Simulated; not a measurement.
# Heat capacity of ZrS₂ from its phonons

ZrS₂ (space group P3̄m1, No. 164), with a = 3.628 Å and c = 5.885 Å. The phonons behind the curve were computed with PBEsol by linear response on a 3 × 3 × 2 mesh of wavevectors, at the computed lattice constants.

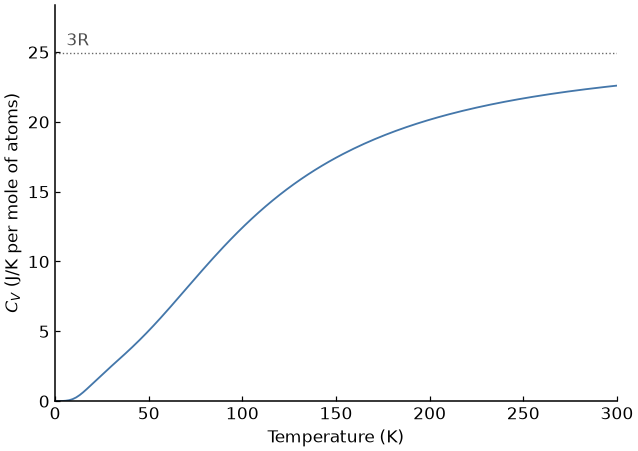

At 300 K the heat capacity is 22.6 J/K per mole of atoms, 91 % of the classical 3R = 24.9. It passes half of the classical value at 100 K. The highest phonon frequency is 343 cm⁻¹, which corresponds to 494 K: far below that temperature the stiffest modes are hardly excited. All of this is harmonic, at constant volume.

Its layers are held together partly by dispersion forces, which PBEsol leaves out, so spacings and soft modes between them are uncertain.

Cost of the run (DFPT phonons, PBEsol, ZrS2, 3 atoms, k-mesh 9×9×6, cutoff 420 eV, q-mesh 3×3×2): 11 s of wall time on 1 × NVIDIA GB200 (shared by up to 2 runs) with 18 threads of Arm Neoverse V2, shared host.
